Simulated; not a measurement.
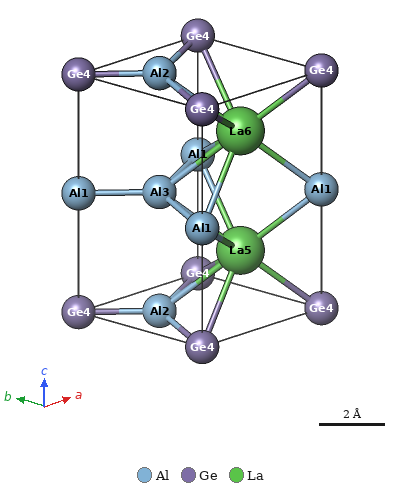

**Figure 1.** The structure as given in the input (ball-and-stick view of the cell of the calculation, seen at an oblique angle; atoms are numbered from 1 in the order of the input). An atom can appear more than once, as a periodic image. Near neighbours in the periodic cell (some may lie outside the picture): Al has 3 Al at 2.52 Å and 6 La at 3.33 Å; Al has 3 Ge at 2.52 Å and 6 La at 3.31 Å; Ge has 3 Al at 2.52 Å and 6 La at 3.31 Å; La has 9 Al at 3.31 to 3.33 Å and 3 Ge at 3.31 Å.

# Single-point calculation, with input and output: La$_{2}$Al$_{3}$Ge

The run: single-point calculation of La$_{2}$Al$_{3}$Ge (P-6m2, 6 atoms in the cell). Method and program: DFT, PBEsol, plane waves, PAW, no spin polarisation.

The structure derives from a Materials Project entry. Figures and captions count atoms from 1; the log counts them from 0 in places.

**The input**
```yaml
crystal:
  lattice:
    - [4.3577883016, 0.0, 0.0]
    - [-2.1788941508, 3.7739553735, 0.0]
    - [0.0, 0.0, 8.6768408006]
  atoms:
    - { symbol: Al, position: [0.0, 0.0, 0.5] }
    - { symbol: Al, position: [0.3333333333, 0.6666666667, 0.0] }
    - { symbol: Al, position: [0.3333333333, 0.6666666667, 0.5] }
    - { symbol: Ge, position: [0.0, 0.0, 0.0] }
    - { symbol: La, position: [0.6666666667, 0.3333333333, 0.2486934358] }
    - { symbol: La, position: [0.6666666667, 0.3333333333, 0.7513065642] }
basis:
  ecutwfc: "200 eV"
kpoints:
  mp_grid: { grid: [9, 9, 4] }
hamiltonian:
  xc: pbesol
scf:
  occupations: { method: gaussian, width: 0.05 }
output:
  forces: true
  eigenvalues: true
  stress: true
```

Launched with:
```bash
dft run input.yaml --threads 8 --pin off --max-ram 14336MiB --backend cpu --events-out ev --progress --plain --runs-dir out
```

**Log**
```
Warning: basis.ecutwfc = 200 eV is below the records' recommended 420 eV, and the density's cutoff is lower with it unless basis.ecutrho_ratio is high enough to keep the records' density cutoff: compare with a run at a higher cutoff
Engine: dft, aarch64-unknown-linux-gnu
Pseudopotentials: kind: paw
Pseudopotential: Al, paw, valence charge 3, recommended cutoff 420 eV (normal), Al.paw
Pseudopotential: Ge, paw, valence charge 14, recommended cutoff 420 eV (normal), Ge.paw
Pseudopotential: La, paw, valence charge 11, recommended cutoff 420 eV (normal), La.paw
Functional definition: PBEsol
  exchange = pbesol_x
  correlation = pbesol_c
Crystal: 6 atoms, lattice volume = 142.700 Å³
Basis set: ecut = 200 eV, 873 PW (Γ), exchange–correlation on 48×48×90 points (8 copies of the dense FFT grid, shifted against one another)
Bands: 29, of which v1, the nominal top of the filled ones, is band 23 counted from 1 (22 counted from 0)
Symmetry: 12 space group operations
Space group: P-6m2 (ITA 187), of the structure as read, at distance tolerance 5.2e-5 Å
k-points: 36 of 324 (time reversal used)
Non-local potential: Al, projectors of the file, l = 0: 2, l = 1: 2, l = 2: 1
Non-local potential: Ge, projectors of the file, l = 0: 2, l = 1: 2, l = 2: 3, l = 3: 1
Non-local potential: La, projectors of the file, l = 0: 3, l = 1: 2, l = 2: 2, l = 3: 3
PAW form: soft (Blöchl's): semilocal exchange-correlation on the pseudo side does not see the compensation charge
PAW frozen core: Al, regenerated for the run's functional, and the local potential with it (the file was generated under x = pbe(κ = 0.804, μ = 0.2195149727645171), c = pbe(β = 0.06672455060314922))
PAW frozen core: Ge, regenerated for the run's functional, and the local potential with it (the file was generated under x = pbe(κ = 0.804, μ = 0.2195149727645171), c = pbe(β = 0.06672455060314922))
PAW frozen core: La, regenerated for the run's functional, and the local potential with it (the file was generated under x = pbe(κ = 0.804, μ = 0.2195149727645171), c = pbe(β = 0.06672455060314922))
PAW one-centre angular grid: Al, 110 points (default); XC on 64 Gauss nodes
PAW one-centre angular grid: Ge, 590 points (default); XC on 64 Gauss nodes
PAW one-centre angular grid: La, 590 points (default); XC on 64 Gauss nodes
Initial density: superposition of atomic densities (neutral atoms: chi_scale 0, normalization atom), corrected by the library's trained network
Initial wavefunctions: pseudopotential atomic-orbital guess
Functional: x = pbesol(κ = 0.804, μ = 0.12345679012345678), c = pbesol(β = 0.046)
SCF iter   1: F=—  HF=-18143.524432 eV  |F-HF|=—  |Δ(HF+E_count)|=         —  Δρ=2.23e-2  dr2=3.44e-1  ethr=1.77e-3  ⟨swp⟩=5.8  Hψ=5233  notcnv=0
preconditioner: auto → Kerker (q_TF=auto, 2.251 Å⁻¹)  [metal: Δε(μ)=0.048 eV  Ē_g=10.204 eV  σ=0.050 eV  W_gap=0.45  n_scr=36 (ndim 8)  ℏωp=17.3 eV  f_vac=0.000  D(μ)=3.98/eV (n_scr^D=36)]
SCF iter   2: F=—  HF=-18141.840659 eV  |F-HF|=—  |Δ(HF+E_count)|=    1.68e0  Δρ=7.63e-3  dr2=7.88e-2  ethr=7.65e-4  ⟨swp⟩=3.0  Hψ=2938  notcnv=0  defer=61
SCF iter   3: F=—  HF=-18141.773948 eV  |F-HF|=—  |Δ(HF+E_count)|=   6.67e-2  Δρ=4.89e-3  dr2=3.51e-2  ethr=1.75e-4  ⟨swp⟩=2.1  Hψ=1884  notcnv=0  defer=64
SCF iter   4: F=—  HF=-18141.759901 eV  |F-HF|=—  |Δ(HF+E_count)|=   1.40e-2  Δρ=7.47e-4  dr2=7.38e-4  ethr=7.81e-5  ⟨swp⟩=2.0  Hψ=1407  notcnv=0  defer=64
SCF iter   5: F=—  HF=-18141.759671 eV  |F-HF|=—  |Δ(HF+E_count)|=   2.31e-4  Δρ=1.55e-4  dr2=3.11e-5  ethr=1.64e-6  ⟨swp⟩=2.0  Hψ=1692  notcnv=0  defer=64
SCF iter   6: F=—  HF=-18141.759741 eV  |F-HF|=—  |Δ(HF+E_count)|=   7.02e-5  Δρ=2.61e-5  dr2=1.84e-6  ethr=6.92e-8  ⟨swp⟩=2.0  Hψ=1779  notcnv=0  defer=64
SCF iter   7: F=-18141.759741 eV  HF=-18141.759741 eV  |F-HF|=4.40e-8  |Δ(HF+E_count)|=   3.81e-7  Δρ=6.25e-6  dr2=8.58e-8  ethr=2.22e-10  ⟨swp⟩=9.7  Hψ=4947  notcnv=0
SCF 1 converged in 7 iterations: F = -18141.759741 eV  dr2 = 8.58e-8
  greatest PAW one-centre occupation: 1.008 electrons in one spin orbital (limit 2), on the La atom at site 5 (counted from 0), in its partial waves of l = 0
SCF converged after 7 iterations
Free energy (F): -18141.759741 eV
Harris-Foulkes:  -18141.759741 eV  (|F-HF|=4.40e-8)
Internal energy: -18141.754193 eV  (E = F + TS)
E sigma→0 (E₀):  -18141.756967 eV
Entropy (-TS):   -0.005548 eV (-0.925 meV/atom)
Fermi energy:    9.268348 eV
--- Per-component energies (eV) ---
  E_band       = -245.176407
  E_kinetic    = 571.169811
  E_local      = -3775.641583  (includes V_loc(G=0)·N_el)
  E_nonlocal   = 686.388458
  E_hartree    = 1633.966183
  E_xc         = -470.277123
  E_vxc        = -447.086446  (∫ρ·V_xc dr)
  E_paw        = -14041.222760  (= ΣΔE_a)
  E_vpaw       = -547.915920  (= ΣTr[D̂ρ^β])
  E_aug_tail   = -0.021065  (compensation charges beyond the density's cutoff)
  E_ewald      = -2747.430487
  E_core_change = 1.314372  (= ΣΔE_core)
  E_smearing   = -0.005548  (= −TS)
  E_closure    = -0.000000  (closes the sum)
  Σ components = -18141.759741   (vs F -18141.759741, Δ=0.00e0)
--- Forces (eV/Å), atoms counted from 1 ---
  atom   1  Al     0.00000000    -0.00000000    -0.00000000
  atom   2  Al     0.00000000     0.00000000     0.00000000
  atom   3  Al    -0.00000000     0.00000000     0.00000000
  atom   4  Ge    -0.00000000    -0.00000000    -0.00000000
  atom   5  La    -0.00000000    -0.00000000     0.10438611
  atom   6  La    -0.00000000    -0.00000000    -0.10438611
  max |Σ_I F_I| component: 1.98e-16 eV/Å
--- Stress (GPa, compression-positive) ---
        2.849322       0.000000      -0.000000
        0.000000       2.849322      -0.000000
       -0.000000      -0.000000       1.434942
  P = ⅓ Tr σ = 2.3779 GPa (23.779 kbar)
--- Band table (eV; the first three rows and the last of 36) ---
  k-point 0: bands = ["-23.0631", "-23.0320", "-18.5712", "-18.5712", "-18.4175", "-18.4175", "-18.3909", "-7.1513", "-6.7573", "-6.5946", "-6.5946", "-6.5798", "-6.5798", "-0.4731", "2.2801", "5.7036", "7.6636", "7.6636", "8.6493", "9.2159", "9.2634", "9.2634", "9.3394", "9.6812", "9.6812", "10.5795", "10.5795", "11.7568", "11.9380"]
  k-point 1: bands = ["-23.0576", "-23.0448", "-18.6130", "-18.6130", "-18.4352", "-18.4352", "-18.4083", "-7.0977", "-6.8227", "-6.5957", "-6.5957", "-6.5821", "-6.5821", "-0.4290", "2.1661", "6.0598", "7.6837", "7.6837", "7.9971", "9.1479", "9.1479", "9.2495", "9.7426", "9.7426", "9.8551", "10.9047", "10.9047", "11.1426", "11.1426"]
  k-point 2: bands = ["-23.0630", "-23.0629", "-18.7184", "-18.7184", "-18.5369", "-18.4936", "-18.4936", "-7.0018", "-6.9400", "-6.5938", "-6.5938", "-6.5912", "-6.5912", "-0.3824", "2.0554", "6.7091", "7.1696", "7.7066", "7.7066", "9.0121", "9.0121", "9.2866", "10.0642", "10.0642", "10.3765", "10.3765", "10.5597", "10.7013", "11.1737"]
  k-point 35: bands = ["-23.0580", "-23.0550", "-18.8496", "-18.8418", "-18.6898", "-18.6650", "-18.6559", "-6.8702", "-6.8577", "-6.8547", "-6.8479", "-6.8424", "-6.8318", "0.7608", "3.5518", "4.3993", "4.4046", "5.8128", "6.9704", "7.8942", "8.7497", "8.8464", "8.8758", "11.6422", "11.7925", "11.9949", "12.2862", "12.3865", "12.4446"]
```

**Summary**

```json
{"quantity": "outcome", "value": "converged"}
{"quantity": "space group (tolerance 0.01 Å)", "value": "P-6m2 (187)"}
{"quantity": "electrons treated", "value": "45"}
{"quantity": "free energy", "value": "−18141.7597 eV"}
{"quantity": "Fermi energy", "value": "9.268 eV"}
{"quantity": "gap on the k-point mesh", "value": "none (metallic)"}
{"quantity": "pressure", "value": "2.38 GPa"}
{"quantity": "largest force (length of the vector)", "value": "0.104 eV/Å"}
{"quantity": "hardware", "value": "8 threads of Arm Neoverse V1, 24 GiB of memory available, shared host"}
{"quantity": "wall time", "value": "1.1 s (CPU time 7.3 s)"}
{"quantity": "peak memory", "value": "0.39 GiB"}
```

Settings chosen away from the usual ones: basis.ecutwfc set to 200 eV (from 420). These settings are looser than, or depart from, a standard set-up, so the numbers are not reference values for this system. The program warns: the cutoff is below the recommended one.
